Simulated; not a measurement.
## Geometry relaxation of TiAl3 (part 1 of 2)

TiAl3 (slab, 8 atoms in the cell), computed with DFT PBEsol, scalar-relativistic, plane waves, PAW, PAW set soft_1, no spin polarisation.

The structure derives from a Materials Project entry. The input holds or restrains some coordinates. Forces given for the steps count only the free coordinates.

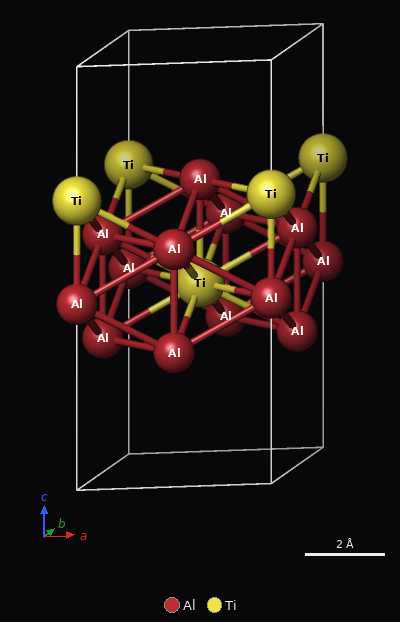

**Figure 1.** The starting structure (ball-and-stick view of the cell of the calculation, with the vacuum cut short, seen slightly off an axis). An atom can appear more than once, as a periodic image.

**Results in brief**

- outcome: converged under the restraints of the input
- electrons treated: 42
- free energy: −8092.4949 eV
- work function, top face: 4.02 eV
- work function, bottom face: 4.24 eV
- Fermi energy: 0.093 eV
- gap on the k-point mesh: none (metallic)
- final volume: 416.42 Å³
- work function (upper face): 4.02 eV
- largest force (length of the vector) at the end, held atoms and coordinates included: 0.636 eV/Å
- hardware: 1 thread of Intel Xeon (Sapphire Rapids), 64 GiB of memory available, shared host
- wall time: 35 s
- peak memory: 0.61 GiB

Warnings of the run: the PAW datasets were made with another functional.

**Input file**
```yaml
crystal:
  lattice:
    - [5.0564274737, 0.0, 0.0]
    - [2.1777595598, 4.5634221914, 0.0]
    - [0.0, 0.0, 18.0466340913]
  atoms:
    - { symbol: Al, position: [0.5, 0.0, 0.3878839658] }
    - { symbol: Al, position: [0.0, 0.5, 0.3878839658] }
    - { symbol: Ti, position: [0.5, 0.5, 0.4626279886] }
    - { symbol: Al, position: [0.0, 0.0, 0.4626279886] }
    - { symbol: Al, position: [0.0, 0.5, 0.5373720114] }
    - { symbol: Al, position: [0.5, 0.0, 0.5373720114] }
    - { symbol: Ti, position: [0.0, 0.0, 0.6121160342] }
    - { symbol: Al, position: [0.5, 0.5, 0.6121160342] }
basis:
  ecutwfc: 420
kpoints:
  mp_grid: { grid: [6, 6, 1] }
hamiltonian:
  xc: pbesol
  pseudopotentials: { kind: paw, paw: { folder: soft_1 } }
scf:
  occupations: { method: gaussian, width: 0.1 }
output:
  forces: true
  eigenvalues: true
relax:
  adjacent_minimum: "off"
  f_tol: 0.03
  max_steps: 50
  constraints: [{ sites: [0, 1, 2, 3] }]
efield:
  axis: 3
  dipole_correction: true
  ramp_width: 0.04
```

Launch command:
```bash
dft run input.yaml --threads 1 --pin off --max-ram 3072MiB --backend cpu --events-out ev --progress --plain --runs-dir out
```

**Output**
```
Warning: [file] the record states the generating functional pbe (its physics header spells it `PBE`), which answers neither for hamiltonian.xc's functional nor for the pbesol family's — results may be inconsistent (PPs are generated against a specific XC)
Warning: [file] the record states the generating functional pbe (its physics header spells it `PBE`), which answers neither for hamiltonian.xc's functional nor for the pbesol family's — results may be inconsistent (PPs are generated against a specific XC)
Engine: dft, x86_64-unknown-linux-gnu
Pseudopotentials: kind: paw
Pseudopotential: Al, paw, valence charge 3, recommended cutoff 420 eV (normal), [file]
Pseudopotential: Ti, paw, valence charge 12, recommended cutoff 420 eV (normal), [file]
Functional definition: PBEsol
  exchange = pbesol_x
  correlation = pbesol_c
Crystal: 8 atoms, lattice volume = 416.419 Å³
Basis set: ecut = 420 eV, 8127 PW (Γ), exchange–correlation on 72×72×250 points (8 copies of the dense FFT grid, shifted against one another)
Bands: 29, of which v1, the nominal top of the filled ones, is band 21 counted from 1 (20 counted from 0)
Symmetry: 4 space group operations
Space group: Cmm2 (ITA 35), of the structure as read, at distance tolerance 7.5e-5 Å
k-points: 13 of 36
Non-local potential: Al, projectors of the file, l = 0: 2, l = 1: 2, l = 2: 1
Non-local potential: Ti, projectors of the file, l = 0: 3, l = 1: 2, l = 2: 3, l = 3: 1
PAW form: soft (Blöchl's): semilocal exchange-correlation on the pseudo side does not see the compensation charge
PAW frozen core: Al, regenerated for the run's functional, and the local potential with it (the file was generated under x = pbe(κ = 0.804, μ = 0.2195149727645171), c = pbe(β = 0.06672455060314922))
PAW frozen core: Ti, regenerated for the run's functional, and the local potential with it (the file was generated under x = pbe(κ = 0.804, μ = 0.2195149727645171), c = pbe(β = 0.06672455060314922))
PAW one-centre angular grid: Al, 110 points (default); XC on 64 Gauss nodes
PAW one-centre angular grid: Ti, 590 points (default); XC on 64 Gauss nodes
Initial density: superposition of atomic densities (neutral atoms: chi_scale 0, normalization atom)
Initial wavefunctions: pseudopotential atomic-orbital guess
Functional: x = pbesol(κ = 0.804, μ = 0.12345679012345678), c = pbesol(β = 0.046)
SCF iter   1: F=—  HF=-8096.433424 eV  |F-HF|=—  |Δ(HF+E_count)|=         —  Δρ=3.39e-2  dr2=2.88e1  ethr=3.10e-3  p=-0.000 e·Å  D=-1.19e-7 V/Å  ΔV_dip=0.00 eV  dr2_dipole=6.26e-1  V_vac-E_F(+/−)=7.34/7.34 eV  ⟨swp⟩=9.8  Hψ=2288  notcnv=0
efield: sawtooth ramp at fractional position 0.9800 (placed from the atoms, in the widest stretch of the axis that holds none; the zero of the levels goes with the place), width 0.0400; the density the first Hamiltonian is built on has a dipole p = -0.000 e·Å; the dipole correction subtracts the counter field D = -1.19e-7 V/Å, which shifts the + side's vacuum level by +0.00 eV against the − side's; the planar-averaged density in the ramp window peaks in size at 8.1e-7 e/Å³
preconditioner: auto → LDOS  [metal: Δε(μ)=0.083 eV  Ē_g=4.685 eV  σ=0.100 eV  W_gap=0.43  n_scr=52 (ndim 8)  ℏωp=9.3 eV  f_vac=0.513  D(μ)=5.26/eV (n_scr^D=26)  β→1.0]
SCF iter   2: F=—  HF=-8094.396244 eV  |F-HF|=—  |Δ(HF+E_count)|=    2.04e0  Δρ=3.15e-2  dr2=1.78e1  ethr=3.10e-3  p=-0.323 e·Å  D=-1.40e-1 V/Å  ΔV_dip=2.53 eV  dr2_dipole=1.82e0  V_vac-E_F(+/−)=4.44/1.91 eV  ⟨swp⟩=4.9  Hψ=1143  notcnv=0  defer=30
SCF iter   3: F=—  HF=-8092.584538 eV  |F-HF|=—  |Δ(HF+E_count)|=    1.81e0  Δρ=8.54e-3  dr2=1.22e0  ethr=3.10e-3  p=-0.018 e·Å  D=-7.62e-3 V/Å  ΔV_dip=0.14 eV  dr2_dipole=5.91e-2  V_vac-E_F(+/−)=4.94/4.80 eV  ⟨swp⟩=4.3  Hψ=1018  notcnv=0  defer=19
SCF iter   4: F=—  HF=-8092.465939 eV  |F-HF|=—  |Δ(HF+E_count)|=   1.19e-1  Δρ=1.88e-3  dr2=8.56e-2  ethr=2.90e-3  p=0.003 e·Å  D=1.48e-3 V/Å  ΔV_dip=-0.03 eV  dr2_dipole=1.26e-3  V_vac-E_F(+/−)=4.35/4.38 eV  ⟨swp⟩=2.2  Hψ=457  notcnv=0  defer=20
SCF iter   5: F=—  HF=-8092.460455 eV  |F-HF|=—  |Δ(HF+E_count)|=   5.48e-3  Δρ=7.62e-4  dr2=5.26e-3  ethr=2.04e-4  p=0.014 e·Å  D=6.06e-3 V/Å  ΔV_dip=-0.11 eV  dr2_dipole=8.15e-4  V_vac-E_F(+/−)=4.11/4.22 eV  ⟨swp⟩=2.3  Hψ=559  notcnv=0  defer=20
SCF iter   6: F=—  HF=-8092.460592 eV  |F-HF|=—  |Δ(HF+E_count)|=   1.37e-4  Δρ=3.72e-4  dr2=1.12e-3  ethr=1.25e-5  p=0.025 e·Å  D=1.09e-2 V/Å  ΔV_dip=-0.20 eV  dr2_dipole=2.78e-5  V_vac-E_F(+/−)=4.06/4.26 eV  ⟨swp⟩=2.3  Hψ=564  notcnv=0  defer=19
SCF iter   7: F=—  HF=-8092.460610 eV  |F-HF|=—  |Δ(HF+E_count)|=   1.78e-5  Δρ=6.56e-5  dr2=6.94e-5  ethr=2.65e-6  p=0.031 e·Å  D=1.35e-2 V/Å  ΔV_dip=-0.24 eV  dr2_dipole=8.81e-7  V_vac-E_F(+/−)=4.03/4.27 eV  ⟨swp⟩=2.2  Hψ=481  notcnv=0  defer=19
SCF iter   8: F=-8092.460626 eV  HF=-8092.460626 eV  |F-HF|=5.73e-7  |Δ(HF+E_count)|=   1.64e-5  Δρ=2.77e-5  dr2=2.66e-6  ethr=5.36e-8  p=0.033 e·Å  D=1.44e-2 V/Å  ΔV_dip=-0.26 eV  dr2_dipole=3.61e-11  V_vac-E_F(+/−)=4.01/4.27 eV  ⟨swp⟩=17.2  Hψ=2428  notcnv=0
SCF 1 converged in 8 iterations: F = -8092.460626 eV  dr2 = 2.66e-6
  greatest PAW one-centre occupation: 0.998 electrons in one spin orbital (limit 2), on the Ti atom at site 6 (counted from 0), in its partial waves of l = 0
relax step   1: F+E_penalty+E_count = -8092.46062552 eV  Δ(F+E_penalty+E_count) = +0.000e0 eV  max|allowed force component| = 3.593e-1 eV/Å  Δτ_max = 0.0000 Å  (8 SCF iters, dr2 threshold 2.25e-5 eV, accepted)
Initial density: handed on by an earlier stage of this run
Initial wavefunctions: those handed on with the density
SCF iter   1: F=—  HF=-8092.540035 eV  |F-HF|=—  |Δ(HF+E_count)|=         —  Δρ=8.41e-3  dr2=1.32e0  ethr=3.10e-3  p=0.033 e·Å  D=1.44e-2 V/Å  ΔV_dip=-0.26 eV  dr2_dipole=2.01e-1  V_vac-E_F(+/−)=4.00/4.26 eV  ⟨swp⟩=3.2  Hψ=894  notcnv=0  defer=25
efield: sawtooth ramp at fractional position 0.9800 (handed on by an earlier solve), width 0.0400; the density the first Hamiltonian is built on has a dipole p = 0.033 e·Å; the dipole correction subtracts the counter field D = 1.44e-2 V/Å, which shifts the + side's vacuum level by -0.26 eV against the − side's; the planar-averaged density in the ramp window peaks in size at 2.6e-6 e/Å³
preconditioner: auto → LDOS  [metal: Δε(μ)=0.025 eV  Ē_g=4.147 eV  σ=0.100 eV  W_gap=0.14  n_scr=52 (ndim 8)  ℏωp=9.3 eV  f_vac=0.537  D(μ)=8.97/eV (n_scr^D=60)  β→1.0]
SCF iter   2: F=—  HF=-8092.496377 eV  |F-HF|=—  |Δ(HF+E_count)|=   4.37e-2  Δρ=2.34e-3  dr2=3.79e-2  ethr=3.10e-3  p=0.033 e·Å  D=1.44e-2 V/Å  ΔV_dip=-0.26 eV  dr2_dipole=5.78e-3  V_vac-E_F(+/−)=4.01/4.27 eV  ⟨swp⟩=1.0  Hψ=481  notcnv=0  defer=25
SCF iter   3: F=—  HF=-8092.494644 eV  |F-HF|=—  |Δ(HF+E_count)|=   1.73e-3  Δρ=1.14e-3  dr2=2.28e-2  ethr=9.01e-5  p=0.026 e·Å  D=1.11e-2 V/Å  ΔV_dip=-0.20 eV  dr2_dipole=2.62e-3  V_vac-E_F(+/−)=4.03/4.23 eV  ⟨swp⟩=2.0  Hψ=593  notcnv=0  defer=25
SCF iter   4: F=—  HF=-8092.492992 eV  |F-HF|=—  |Δ(HF+E_count)|=   1.65e-3  Δρ=3.82e-4  dr2=2.02e-3  ethr=5.42e-5  p=0.026 e·Å  D=1.14e-2 V/Å  ΔV_dip=-0.20 eV  dr2_dipole=2.81e-4  V_vac-E_F(+/−)=4.04/4.24 eV  ⟨swp⟩=1.3  Hψ=404  notcnv=0  defer=25
SCF iter   5: F=—  HF=-8092.493022 eV  |F-HF|=—  |Δ(HF+E_count)|=   3.05e-5  Δρ=6.35e-5  dr2=1.79e-5  ethr=4.82e-6  p=0.025 e·Å  D=1.10e-2 V/Å  ΔV_dip=-0.20 eV  dr2_dipole=1.20e-6  V_vac-E_F(+/−)=4.04/4.24 eV  ⟨swp⟩=1.5  Hψ=396  notcnv=0  defer=25
iter 6 did not close the SCF: its close was put off until two iterations running show no level that it waits for move by more than its bar (scf_convergence_deferred on its scf_iter line)
SCF iter   6: F=-8092.493025 eV  HF=-8092.493027 eV  |F-HF|=1.86e-6  |Δ(HF+E_count)|=   4.05e-6  Δρ=2.47e-5  dr2=5.03e-6  ethr=1.92e-8  p=0.025 e·Å  D=1.08e-2 V/Å  ΔV_dip=-0.19 eV  dr2_dipole=1.38e-7  V_vac-E_F(+/−)=4.04/4.24 eV  ⟨swp⟩=14.7  Hψ=2187  notcnv=0
iter 7 did not close the SCF: its close was put off until two iterations running show no level that it waits for move by more than its bar (scf_convergence_deferred on its scf_iter line)
SCF iter   7: F=-8092.493028 eV  HF=-8092.493028 eV  |F-HF|=2.20e-7  |Δ(HF+E_count)|=   1.46e-6  Δρ=6.15e-6  dr2=4.94e-7  ethr=1.20e-8  p=0.025 e·Å  D=1.07e-2 V/Å  ΔV_dip=-0.19 eV  dr2_dipole=9.24e-8  V_vac-E_F(+/−)=4.05/4.24 eV  ⟨swp⟩=3.4  Hψ=1337  notcnv=0
SCF iter   8: F=-8092.493028 eV  HF=-8092.493028 eV  |F-HF|=2.00e-8  |Δ(HF+E_count)|=   1.44e-7  Δρ=2.85e-6  dr2=5.16e-8  ethr=1.18e-9  p=0.025 e·Å  D=1.07e-2 V/Å  ΔV_dip=-0.19 eV  dr2_dipole=1.04e-8  V_vac-E_F(+/−)=4.05/4.24 eV  ⟨swp⟩=1.8  Hψ=1064  notcnv=0
SCF 2 converged in 8 iterations: F = -8092.493028 eV  dr2 = 5.16e-8
relax step   2: F+E_penalty+E_count = -8092.49302813 eV  Δ(F+E_penalty+E_count) = -3.240e-2 eV  max|allowed force component| = 1.155e-1 eV/Å  Δτ_max = 0.0879 Å  (8 SCF iters, dr2 threshold 8.07e-6 eV, accepted)
```
